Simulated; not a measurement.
# How the lattice of LiH takes up heat

LiH in the cubic space group Fm3̄m; a = 4.007 Å. The phonons behind the curve were computed with PBE by linear response on a 4 × 4 × 4 mesh of wavevectors.

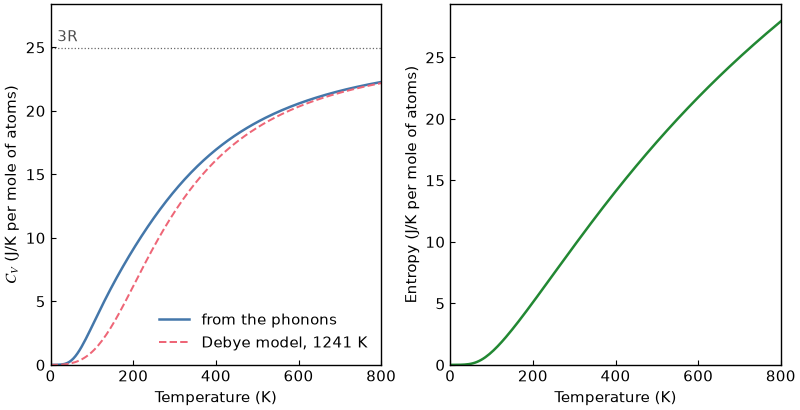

At 300 K the heat capacity is 13.7 J/K per mole of atoms, 55 % of the classical 3R = 24.9. Half of 3R is reached at 270 K. The highest phonon frequency is 1082 cm⁻¹, which corresponds to 1557 K: far below that temperature the stiffest modes are hardly excited. The dashed line is a Debye model with 1241 K, taken from the second moment of the spectrum. It departs most near 165 K, where it is 3.1 J/K lower than the sum over the computed modes. The vibrational entropy at 300 K is 9.7 J/K per mole of atoms. The calculation is harmonic and at constant volume, so a measured heat capacity at constant pressure lies somewhat higher at high temperature.

Measured cost: 28 s on 2 threads of Intel Xeon Platinum 8488C (Sapphire Rapids), shared host (DFPT phonons, PBE, LiH, 2 atoms, k-mesh 8×8×8, cutoff 1006.8 eV, q-mesh 4×4×4).
